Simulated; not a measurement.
# The substitutional impurity Bi_Zn in ZnO (P6_3mc) at charge 0

How does the lattice of ZnO (P6_3mc) respond to Bi_Zn at charge 0, and which states lie at the filling edge? The model is a cell of 72 host atoms with 1 Zn taken out and 1 Bi put in.

Method: plane-wave PAW DFT, r2SCAN; relaxation and single points of a defect supercell.

**1. The structure**

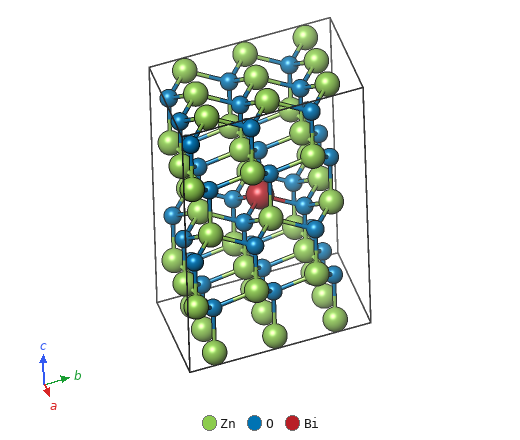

Start, viewed slightly off an axis; zinc green, oxygen blue, bismuth red. Some periodic images of atoms are drawn too.

The cell holds 72 atoms: 35 Zn, 36 O and 1 Bi. Cell: a = 9.705 Å, b = 9.705 Å, c = 10.424 Å, α = 90.0°, β = 90.0°, γ = 120.0°. It derives from ZnO (space group P6_3mc). Nearest the centre at fractional (0.444, 0.556, 0.500): Bi38 at 0.00 Å, O11 at 1.97 Å, O43 at 1.97 Å, O35 at 1.97 Å, O40 at 1.98 Å, Zn9 at 3.21 Å, Zn41 at 3.21 Å, Zn13 at 3.21 Å.

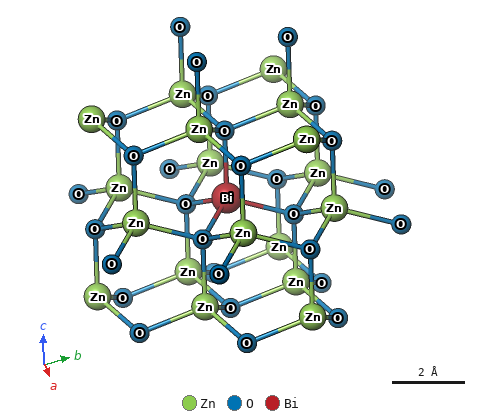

The atoms within 5 Å of the centre.

Coordinates:

```xyz
72
Lattice="9.7047 0.0000 0.0000 -4.8523 8.4045 0.0000 0.0000 0.0000 10.4244" Properties=species:S:1:pos:R:3 pbc="T T T"
Zn    1.6174    0.9338    2.6083
Zn    0.0000    1.8677    0.0022
O     1.6174    0.9338    4.5862
O     0.0000    1.8677    1.9801
Zn    1.6174    0.9338    7.8205
Zn    0.0000    1.8677    5.2144
O     1.6174    0.9338    9.7984
O     0.0000    1.8677    7.1923
Zn    0.0000    3.7353    2.6083
Zn   -1.6174    4.6692    0.0022
O     0.0000    3.7353    4.5862
O    -1.6174    4.6692    1.9801
Zn    0.0000    3.7353    7.8205
Zn   -1.6174    4.6692    5.2144
O     0.0000    3.7353    9.7984
O    -1.6174    4.6692    7.1923
Zn   -1.6174    6.5368    2.6083
Zn   -3.2349    7.4707    0.0022
O    -1.6174    6.5368    4.5862
O    -3.2349    7.4707    1.9801
Zn   -1.6174    6.5368    7.8205
Zn   -3.2349    7.4707    5.2144
O    -1.6174    6.5368    9.7984
O    -3.2349    7.4707    7.1923
Zn    4.8523    0.9338    2.6083
Zn    3.2349    1.8677    0.0022
O     4.8523    0.9338    4.5862
O     3.2349    1.8677    1.9801
Zn    4.8523    0.9338    7.8205
Zn    3.2349    1.8677    5.2144
O     4.8523    0.9338    9.7984
O     3.2349    1.8677    7.1923
Zn    3.2349    3.7353    2.6083
Zn    1.6174    4.6692    0.0022
O     3.2349    3.7353    4.5862
O     1.6174    4.6692    1.9801
Zn    3.2349    3.7353    7.8205
Bi    1.6174    4.6692    5.2144
O     3.2349    3.7353    9.7984
O     1.6174    4.6692    7.1923
Zn    1.6174    6.5368    2.6083
Zn    0.0000    7.4707    0.0022
O     1.6174    6.5368    4.5862
O     0.0000    7.4707    1.9801
Zn    1.6174    6.5368    7.8205
Zn    0.0000    7.4707    5.2144
O     1.6174    6.5368    9.7984
O     0.0000    7.4707    7.1923
Zn    8.0872    0.9338    2.6083
Zn    6.4698    1.8677    0.0022
O     8.0872    0.9338    4.5862
O     6.4698    1.8677    1.9801
Zn    8.0872    0.9338    7.8205
Zn    6.4698    1.8677    5.2144
O     8.0872    0.9338    9.7984
O     6.4698    1.8677    7.1923
Zn    6.4698    3.7353    2.6083
Zn    4.8523    4.6692    0.0022
O     6.4698    3.7353    4.5862
O     4.8523    4.6692    1.9801
Zn    6.4698    3.7353    7.8205
Zn    4.8523    4.6692    5.2144
O     6.4698    3.7353    9.7984
O     4.8523    4.6692    7.1923
Zn    4.8523    6.5368    2.6083
Zn    3.2349    7.4707    0.0022
O     4.8523    6.5368    4.5862
O     3.2349    7.4707    1.9801
Zn    4.8523    6.5368    7.8205
Zn    3.2349    7.4707    5.2144
O     4.8523    6.5368    9.7984
O     3.2349    7.4707    7.1923
```

Known beforehand: the electronic dielectric constant, (5.30, 5.30, 5.34), and the static one, (10.07, 10.07, 10.93), from a response run on this crystal (DFPT, PBEsol) at that run's own cell.

The cell's shortest repeat is 9.7 Å.

The run is spin-polarised, with the moment locked to 1 μB.

**2. Relaxing the atoms, r2SCAN**

Random displacements of about 0.05 Å break the site symmetry at the start, so that the relaxation can reach a distorted minimum if there is one. Forces are taken at one point at (¼, ¼, ¼). The electron count is odd, so at least one spin is unpaired; this run locks the moment at 1 μB.

The input, q0_M1.relax/input.yaml:

```yaml
crystal:
  lattice:
    - [3.23489549, 0.0, 0.0]
    - [-1.61744775, 2.80150168, 0.0]
    - [0.0, 0.0, 5.2122085]
  atoms:
    - { symbol: Zn, position: [0.66666667, 0.33333333, 0.50041752] }
    - { symbol: Zn, position: [0.33333333, 0.66666667, 0.00041752] }
    - { symbol: O, position: [0.66666667, 0.33333333, 0.87989248] }
    - { symbol: O, position: [0.33333333, 0.66666667, 0.37989248] }
  supercell: [3, 3, 2]
  defects: [{ substitution: { at: 37, symbol: Bi } }]
basis:
  ecutwfc: 500
  xc_grid: 2
hamiltonian:
  xc: r2scan
  pseudopotentials: { kind: paw, paw: { folder: soft_1 } }
kpoints:
  mp_grid: { grid: [1, 1, 1], shift: [0.25, 0.25, 0.25] }
magnetization:
  spin_polarized: true
  initial_magnetization: 1
  spin_locking: { lock_magnetization: hard }
scf:
  occupations: { method: fixed }
  max_iter: 60
output:
  forces: true
  charged_corrections: { epsilon: [5.3, 5.3, 5.34], static_epsilon: [10.07, 10.07, 10.93] }
relax:
  f_tol: 0.02
  max_steps: 80
  random_displacement: { amplitude: 0.05, seed: 559 }
checkpoint:
  write: "../q0_M1.relax.run"
  compress: false
  write_wavefunctions: true
  write_every: 100000
```

Started as:

```sh
$ dft run input.yaml --threads 4 --pin off --max-ram 15073MiB --backend cpu --events-out ev --progress --plain --runs-dir out
```

Numbers of over 12 decimals in the logs are rounded to 6 here.

The program printed:

```text
[... repeated set-up lines and file paths are left out, and long positions are rounded to six places ...]
Warning: This run holds its total moment fixed (magnetization.spin_locking.lock_magnetization: hard) and mixes its density by anderson or broyden (scf.mixing.algorithm, typed or taken by auto). [...]
Engine: dft, aarch64-unknown-linux-gnu
Pseudopotentials: kind: paw
Pseudopotential: Zn, paw, valence charge 12, recommended cutoff 500 eV (meta_gga), soft_1/Zn.paw
Pseudopotential: O, paw, valence charge 6, recommended cutoff 500 eV (meta_gga), soft_1/O.paw
Pseudopotential: Bi, paw, valence charge 15, recommended cutoff 500 eV (meta_gga), soft_1/Bi.paw
Functional definition: r2SCAN
  parameter k0 = 0.174
  parameter k1 = 0.065
  parameter a1 = 4.9479
  exchange = r2scan_x(k0 = k0, k1 = k1, a1 = a1)
  correlation = r2scan_c
Crystal: 72 atoms, lattice volume = 850.248 Å³
Basis set: ecut = 500 eV, 21561 PW (Γ), exchange–correlation on 144×144×160 points (8 copies of the dense FFT grid, shifted against one another)
Bands: 398, of which v1, the nominal top of the filled ones, is band 326 counted from 1 (325 counted from 0)
Symmetry: 1 space group operations
k-points: 1
Non-local potential: Zn, projectors of the file, l = 0: 2, l = 1: 2, l = 2: 3, l = 3: 1
Non-local potential: O, projectors of the file, l = 0: 2, l = 1: 2, l = 2: 1
Non-local potential: Bi, projectors of the file, l = 0: 2, l = 1: 2, l = 2: 2, l = 3: 1
PAW form: soft (Blöchl's): semilocal exchange-correlation on the pseudo side does not see the compensation charge
PAW frozen core: Zn, regenerated for the run's functional (the file was generated under x = pbe(κ = 0.804, μ = 0.219515), c = pbe(β = 0.066725))
PAW frozen core: O, regenerated for the run's functional (the file was generated under x = pbe(κ = 0.804, μ = 0.219515), c = pbe(β = 0.066725))
PAW frozen core: Bi, regenerated for the run's functional (the file was generated under x = pbe(κ = 0.804, μ = 0.219515), c = pbe(β = 0.066725))
PAW one-centre angular grid: Zn, 590 points (default); XC on 160 Gauss nodes
PAW one-centre angular grid: O, 302 points (default); XC on 160 Gauss nodes
PAW one-centre angular grid: Bi, 590 points (default); XC on 160 Gauss nodes
Initial density: superposition of atomic densities (chi_scale 0.1, normalization cell, long waves kept (reshape's long-wave potential 0.10 eV rms))
Starting moments: Σ|m| = 1 μB on 72 of 72 sites
Initial wavefunctions: pseudopotential atomic-orbital guess
Functional: x = r2scan, c = r2scan; τ floored in thin density (d = 2e-4 eV/Å³)
SCF iter   1: F=—  HF=-149316.515094 eV  |F-HF|=—  |Δ(HF+E_count)|=         —  Δρ=6.23e-2 (↑5.98e-2 ↓6.23e-2)  dr2=6.92e1  dr2_τ=4.32e-1  dr2_m=1.69e-2  M=1.000 μB ∫|m|=1.003 μB  β_m=1.20  ethr=3.10e-3  ⟨swp⟩=5.0  Hψ=2904  notcnv=0  defer=140
preconditioner: auto → Resta (q_TF=auto, 2.610 Å⁻¹)  ε∞=5.6  [insulator: Δε(μ)=0.637 eV  Ē_g=15.161 eV  n_scr=242 (ndim 8)  ℏωp=32.5 eV  f_vac=0.000  ε∞_Penn≈5.6]
spin=Collinear: Resta preconditioning applied to the charge; magnetization (m = ρ↑ − ρ↓) channel mixes plain (no charge-response kernel on spin).
SCF iter   2: F=—  HF=-149301.595577 eV  |F-HF|=—  |Δ(HF+E_count)|=    1.49e1  Δρ=3.25e-2 (↑3.25e-2 ↓3.23e-2)  dr2=2.27e1  dr2_τ=8.51e-2  dr2_m=4.98e-4  M=1.000 μB ∫|m|=1.042 μB  β_m=1.20  ethr=3.10e-3  ⟨swp⟩=2.0  Hψ=1444  notcnv=0  defer=138  κ⁻¹=1.0e0(r=1)
SCF iter   3: F=—  HF=-149298.826232 eV  |F-HF|=—  |Δ(HF+E_count)|=    2.77e0  Δρ=8.64e-3 (↑8.57e-3 ↓8.64e-3)  dr2=2.62e0  dr2_τ=1.51e-2  dr2_m=9.57e-4  M=1.000 μB ∫|m|=1.060 μB  β_m=1.20  ethr=3.10e-3  ⟨swp⟩=2.0  Hψ=1230  notcnv=0  defer=139  κ⁻¹=1.6e-2(r=2)
SCF iter   4: F=—  HF=-149298.354996 eV  |F-HF|=—  |Δ(HF+E_count)|=   4.71e-1  Δρ=4.43e-3 (↑4.25e-3 ↓4.43e-3)  dr2=4.74e-1  dr2_τ=6.17e-3  dr2_m=1.18e-3  M=1.000 μB ∫|m|=1.059 μB  β_m=1.20  ethr=4.03e-4  ⟨swp⟩=2.0  Hψ=1442  notcnv=0  defer=140  κ⁻¹=8.0e-3(r=3)
SCF iter   5: F=—  HF=-149298.702932 eV  |F-HF|=—  |Δ(HF+E_count)|=   3.48e-1  Δρ=3.71e-3 (↑3.71e-3 ↓3.60e-3)  dr2=1.92e-1  dr2_τ=1.48e-3  dr2_m=7.30e-5  M=1.000 μB ∫|m|=1.061 μB  β_m=1.20  ethr=7.28e-5  ⟨swp⟩=3.0  Hψ=1239  notcnv=0  defer=141  κ⁻¹=7.2e-4(r=4)
SCF iter   6: F=—  HF=-149298.775279 eV  |F-HF|=—  |Δ(HF+E_count)|=   7.23e-2  Δρ=9.43e-4 (↑6.79e-4 ↓9.43e-4)  dr2=1.77e-2  dr2_τ=1.74e-4  dr2_m=3.61e-4  M=1.000 μB ∫|m|=1.062 μB  β_m=1.20  ethr=2.95e-5  ⟨swp⟩=3.0  Hψ=1515  notcnv=0  defer=141  κ⁻¹=1.7e-4(r=5)
SCF iter   7: F=—  HF=-149298.766494 eV  |F-HF|=—  |Δ(HF+E_count)|=   8.78e-3  Δρ=5.51e-4 (↑5.51e-4 ↓5.26e-4)  dr2=6.04e-3  dr2_τ=5.06e-5  dr2_m=1.13e-5  M=1.000 μB ∫|m|=1.061 μB  β_m=1.20  ethr=2.71e-6  ⟨swp⟩=3.0  Hψ=1316  notcnv=0  defer=141  κ⁻¹=3.2e-5(r=6)
SCF iter   8: F=—  HF=-149298.767363 eV  |F-HF|=—  |Δ(HF+E_count)|=   8.68e-4  Δρ=3.53e-4 (↑3.53e-4 ↓3.24e-4)  dr2=1.13e-3  dr2_τ=1.19e-5  dr2_m=5.46e-6  M=1.000 μB ∫|m|=1.060 μB  β_m=1.20  ethr=9.28e-7  ⟨swp⟩=2.0  Hψ=1234  notcnv=0  defer=141  κ⁻¹=9.8e-6(r=7)
SCF iter   9: F=—  HF=-149298.775059 eV  |F-HF|=—  |Δ(HF+E_count)|=   7.70e-3  Δρ=3.66e-4 (↑3.63e-4 ↓3.66e-4)  dr2=2.00e-3  dr2_τ=6.13e-6  dr2_m=1.92e-7  M=1.000 μB ∫|m|=1.060 μB  β_m=1.20  ethr=1.73e-7  ⟨swp⟩=2.0  Hψ=1316  notcnv=0  defer=141  κ⁻¹=2.2e-6(r=8)
SCF iter  10: F=—  HF=-149298.774610 eV  |F-HF|=—  |Δ(HF+E_count)|=   4.48e-4  Δρ=1.46e-4 (↑1.46e-4 ↓1.45e-4)  dr2=4.23e-4  dr2_τ=1.19e-6  dr2_m=3.06e-8  M=1.000 μB ∫|m|=1.060 μB  β_m=1.20  ethr=1.73e-7  ⟨swp⟩=2.5  Hψ=1301  notcnv=0  defer=141  κ⁻¹=2.8e-7(r=8)
SCF iter  11: F=—  HF=-149298.774274 eV  |F-HF|=—  |Δ(HF+E_count)|=   3.36e-4  Δρ=7.22e-5 (↑7.22e-5 ↓6.93e-5)  dr2=1.09e-4  dr2_τ=3.54e-7  dr2_m=1.92e-7  M=1.000 μB ∫|m|=1.060 μB  β_m=1.20  ethr=6.50e-8  ⟨swp⟩=2.0  Hψ=1231  notcnv=0  defer=141  κ⁻¹=2.1e-6(r=8)
SCF iter  12: F=—  HF=-149298.774157 eV  |F-HF|=—  |Δ(HF+E_count)|=   1.17e-4  Δρ=1.46e-5 (↑1.46e-5 ↓1.30e-5)  dr2=2.75e-6  dr2_τ=3.16e-8  dr2_m=4.57e-8  M=1.000 μB ∫|m|=1.060 μB  β_m=1.20  ethr=1.67e-8  ⟨swp⟩=2.0  Hψ=1231  notcnv=0  defer=141  κ⁻¹=3.2e-6(r=8)
SCF iter  13: F=-149298.774160 eV  HF=-149298.774159 eV  |F-HF|=7.98e-7  |Δ(HF+E_count)|=   1.91e-6  Δρ=6.85e-6 (↑6.41e-6 ↓6.85e-6)  dr2=6.52e-7  dr2_τ=1.46e-8  dr2_m=1.04e-8  M=1.000 μB ∫|m|=1.060 μB  ethr=4.23e-10  ⟨swp⟩=3.0  Hψ=2024  notcnv=0
SCF 1 converged in 13 iterations: F = -149298.774160 eV  dr2 = 6.52e-7
  greatest PAW one-centre occupation: 0.989 electrons in one spin orbital (limit 2), on the Bi atom at site 37 (counted from 0), in its partial waves of l = 2
[...]
relax step   6: F+E_penalty+E_count = -149302.16096417 eV  Δ(F+E_penalty+E_count) = -4.597e-4 eV  max|allowed force component| = 2.355e-2 eV/Å  Δτ_max = 0.0028 Å  (8 SCF iters, accepted)
SCF iter   1: F=—  HF=-149302.159983 eV  |F-HF|=—  |Δ(HF+E_count)|=         —  Δρ=1.39e-4 (↑1.32e-4 ↓1.39e-4)  dr2=3.00e-4  dr2_τ=3.89e-4  dr2_m=6.19e-7  M=1.000 μB ∫|m|=1.057 μB  β_m=1.20  ethr=4.67e-7  ⟨swp⟩=4.0  Hψ=1805  notcnv=0  defer=141
SCF iter   2: F=—  HF=-149302.160398 eV  |F-HF|=—  |Δ(HF+E_count)|=   4.15e-4  Δρ=9.42e-5 (↑9.42e-5 ↓9.29e-5)  dr2=1.23e-4  dr2_τ=7.21e-7  dr2_m=1.70e-8  M=1.000 μB ∫|m|=1.057 μB  β_m=1.20  ethr=4.61e-8  ⟨swp⟩=2.0  Hψ=1521  notcnv=0  defer=141  κ⁻¹=1.0e0(r=1)
SCF iter   3: F=—  HF=-149302.160382 eV  |F-HF|=—  |Δ(HF+E_count)|=   1.60e-5  Δρ=5.72e-5 (↑5.61e-5 ↓5.72e-5)  dr2=4.54e-5  dr2_τ=3.11e-7  dr2_m=8.31e-9  M=1.000 μB ∫|m|=1.057 μB  β_m=1.20  ethr=1.88e-8  ⟨swp⟩=1.5  Hψ=666  notcnv=0  defer=131  κ⁻¹=4.2e-2(r=2)
SCF iter   4: F=—  HF=-149302.161089 eV  |F-HF|=—  |Δ(HF+E_count)|=   7.07e-4  Δρ=7.46e-6 (↑7.46e-6 ↓7.38e-6)  dr2=1.42e-6  dr2_τ=1.83e-8  dr2_m=5.43e-9  M=1.000 μB ∫|m|=1.057 μB  β_m=1.20  ethr=6.97e-9  ⟨swp⟩=2.0  Hψ=1234  notcnv=0  defer=131  κ⁻¹=1.7e-3(r=3)
SCF iter   5: F=—  HF=-149302.161090 eV  |F-HF|=—  |Δ(HF+E_count)|=   5.70e-7  Δρ=4.55e-6 (↑4.55e-6 ↓4.50e-6)  dr2=6.68e-7  dr2_τ=6.11e-9  dr2_m=1.06e-9  M=1.000 μB ∫|m|=1.057 μB  β_m=1.20  ethr=2.18e-10  ⟨swp⟩=2.0  Hψ=1306  notcnv=0  defer=131  κ⁻¹=4.4e-4(r=4)
SCF iter   6: F=—  HF=-149302.161090 eV  |F-HF|=—  |Δ(HF+E_count)|=   2.97e-7  Δρ=2.65e-6 (↑2.51e-6 ↓2.65e-6)  dr2=2.69e-7  dr2_τ=1.65e-9  dr2_m=7.98e-10  M=1.000 μB ∫|m|=1.057 μB  β_m=1.20  ethr=1.03e-10  ⟨swp⟩=2.0  Hψ=1233  notcnv=0  defer=131  κ⁻¹=8.6e-5(r=5)
SCF iter   7: F=—  HF=-149302.161090 eV  |F-HF|=—  |Δ(HF+E_count)|=   4.87e-8  Δρ=7.96e-7 (↑7.52e-7 ↓7.96e-7)  dr2=1.52e-8  dr2_τ=2.11e-10  dr2_m=8.09e-10  M=1.000 μB ∫|m|=1.057 μB  β_m=1.20  ethr=1.54e-11  ⟨swp⟩=2.0  Hψ=2688  notcnv=0  κ⁻¹=2.4e-5(r=6)
SCF iter   8: F=-149302.161090 eV  HF=-149302.161090 eV  |F-HF|=1.43e-8  |Δ(HF+E_count)|=   2.04e-9  Δρ=6.12e-7 (↑6.12e-7 ↓5.96e-7)  dr2=5.08e-9  dr2_τ=6.02e-11  dr2_m=9.90e-12  M=1.000 μB ∫|m|=1.057 μB  ethr=2.33e-12  ⟨swp⟩=2.5  Hψ=1456  notcnv=0
SCF 7 converged in 8 iterations: F = -149302.161090 eV  dr2 = 5.08e-9
relax step   7: F+E_penalty+E_count = -149302.16108988 eV  Δ(F+E_penalty+E_count) = -1.257e-4 eV  max|allowed force component| = 1.919e-3 eV/Å  Δτ_max = 0.0029 Å  (8 SCF iters, accepted)
NSCF: frozen V_eff on 1 k-points
the band table was solved once a step of the walk had ended and its energy, with any forces and stress, was formed, with the checks that follow a solve (3116 applications of the Hamiltonian). They found nothing against the state; [...]
iter 1 solved again at ethr=1.00e-12 eV; its pass at ethr=3.10e-3 eV (dr2=5.12e-9 eV) is discarded
SCF iter   1: F=—  HF=-149302.161090 eV  |F-HF|=—  |Δ(HF+E_count)|=         —  Δρ=6.10e-7 (↑6.10e-7 ↓5.95e-7)  dr2=5.04e-9  dr2_τ=5.87e-11  dr2_m=9.84e-12  M=1.000 μB ∫|m|=1.057 μB  β_m=1.20  ethr=1.00e-12  ⟨swp⟩=2.0  Hψ=2851  notcnv=0
SCF iter   2: F=-149302.161090 eV  HF=-149302.161090 eV  |F-HF|=7.51e-9  |Δ(HF+E_count)|=   7.68e-9  Δρ=4.47e-7 (↑4.43e-7 ↓4.47e-7)  dr2=2.90e-9  dr2_τ=3.14e-11  dr2_m=4.47e-13  M=1.000 μB ∫|m|=1.057 μB  ethr=1.00e-12  ⟨swp⟩=2.0  Hψ=1455  notcnv=0
SCF 8 converged in 2 iterations: F = -149302.161090 eV  dr2 = 2.90e-9
NSCF: frozen V_eff on 1 k-points
the band table was solved once a step of the walk had ended and its energy, with any forces and stress, was formed, with the checks that follow a solve (2232 applications of the Hamiltonian). They found nothing against the state; [...]
SCF converged after 2 iterations
Stability not checked: this state was not tested for a lower state beside it, because the mixer in use, unlike msr1, does not test its closes by its own steps (another_mixer; see scf.mixing.algorithm and scf.lower_state_search)
Magnetization: 1.0000 μB (326.0000 up, 325.0000 down)
Absolute magnetization: 1.0712 μB (∫|ρ↑−ρ↓|, with the PAW one-centre terms)
Spin contamination: 0.0004 ħ² per cell (⟨S²⟩ above its minimum at these occupations)
Per-site moments (μB) at R_I (Å): [(0.00194636, 0.808978), (0.00177628, 0.808606), (0.00872056, 0.807639), [... 69 left out ...]
Free energy (F): -149302.161090 eV
Harris-Foulkes:  -149302.161090 eV  (|F-HF|=7.51e-9)
Internal energy: -149302.161090 eV  (E = F + TS)
E sigma→0 (E₀):  -149302.161090 eV
Fermi energy:    9.836178 (↑ 9.836178, ↓ 7.304003) eV
--- Per-component energies (eV) ---
  E_band       = 883.473501
  E_kinetic    = 11464.530201
  E_local      = -79011.652396  (includes V_loc(G=0)·N_el)
  E_nonlocal   = 31389.116419
  E_hartree    = 29810.281126
  E_xc         = -5125.250085
  E_vxc        = -5588.965058  (∫ρ·V_xc dr)
  E_paw        = -83770.313160  (= ΣΔE_a)
  E_vpaw       = -17320.229818  (= ΣTr[D̂ρ^β])
  E_aug_tail   = 0.011636  (compensation charges beyond the density's cutoff)
  E_vtau       = 330.100414  (kinetic-family band-sum trace: ∫τ·v_τ [+ j·A + Jᵃ·Aᵃ] dr)
  E_ewald      = -54052.218721
  E_core_change = -6.666109  (= ΣΔE_core)
  E_smearing   = -0.000000  (= −TS)
  E_closure    = 0.000000  (closes the sum)
  Σ components = -149302.161090   (vs F -149302.161090, Δ=0.00e0)
--- Forces (eV/Å), atoms counted from 1 ---
  atom   1  Zn     0.00020495    -0.00026013    -0.00002361
  atom   2  Zn    -0.00099964     0.00042549     0.00080227
  [... 6 atoms left out ...]
  atom   9  Zn    -0.00077181     0.00031919     0.00095904
  [... 1 atom left out ...]
  atom  11  O     -0.00170468    -0.00044651    -0.00075981
  [... 1 atom left out ...]
  atom  13  Zn    -0.00108859    -0.00107049     0.00089028
  [... 19 atoms left out ...]
  atom  33  Zn     0.00018288     0.00064887     0.00138033
  [... 1 atom left out ...]
  atom  35  O      0.00026586     0.00080074    -0.00003936
  [... 2 atoms left out ...]
  atom  38  Bi     0.00135526    -0.00107211     0.00115648
  [... 1 atom left out ...]
  atom  40  O      0.00191767     0.00034501     0.00128907
  atom  41  Zn    -0.00026925    -0.00057567     0.00063291
  [... 1 atom left out ...]
  atom  43  O      0.00050805    -0.00040380     0.00055808
  [... 1 atom left out ...]
  atom  45  Zn    -0.00136161     0.00058060     0.00046438
  [... 27 atoms left out ...]
  max |Σ_I F_I| component: 2.51e-2 eV/Å
--- Band table (eV) ---
  k-point 0 ↑: bands = ["-15.9042", "-15.8927", "-15.8396", "-15.7358", [... 390 left out ...] "17.9499", "18.0088", "18.0760", "18.1241"]
  k-point 0 ↓: bands = ["-15.8934", "-15.8820", "-15.8320", "-15.7278", [... 390 left out ...] "17.9832", "18.0415", "18.1111", "18.1538"]
--- Relaxed structure (7 steps of the walk, 6 accepted, 0 SCFs on fresh bases) ---
  F+E_penalty+E_count = -149302.16108988 eV   max|allowed force component| = 1.919e-3 eV/Å
  atoms:
    - { symbol: Zn, position: [0.221768, 0.109425, 0.250024] }
    - { symbol: Zn, position: [0.108480, 0.217003, 0.000280] }
    [... 6 atoms left out ...]
    - { symbol: Zn, position: [0.217336, 0.441592, 0.238925] }
    [... 1 atom left out ...]
    - { symbol: O, position: [0.205485, 0.437879, 0.430919] }
    [... 1 atom left out ...]
    - { symbol: Zn, position: [0.211740, 0.439152, 0.762719] }
    [... 19 atoms left out ...]
    - { symbol: Zn, position: [0.559264, 0.440112, 0.236423] }
    [... 1 atom left out ...]
    - { symbol: O, position: [0.570039, 0.430129, 0.427138] }
    [... 2 atoms left out ...]
    - { symbol: Bi, position: [0.449582, 0.552540, 0.507713] }
    [... 1 atom left out ...]
    - { symbol: O, position: [0.442693, 0.554754, 0.725537] }
    - { symbol: Zn, position: [0.558099, 0.782540, 0.237314] }
    [... 1 atom left out ...]
    - { symbol: O, position: [0.562947, 0.795470, 0.429053] }
    [... 1 atom left out ...]
    - { symbol: Zn, position: [0.559567, 0.786169, 0.762530] }
    [... 27 atoms left out ...]
```

Elapsed: 11 min, on 4 threads of Arm Neoverse V1, shared host; peak memory 5.1 GiB.

(Continued in part 2 of 2.)

[Logs are printed without paths, hosts, clocks, repeated set-up lines and the standing remarks that a program may print on its own settings, such as how far it seeks lower states.]

[Hosts, paths, dates, database ids (printed as entryN), source tags and the programs' standing remarks are cut or masked in the printed files.]

[A defect's name tells the site on which it was built; relaxed atoms can leave that site.]

[For some hosts the program warned that the k-mesh of the response run may be too coarse for force constants and the static dielectric constant; such warnings are not shown here.]
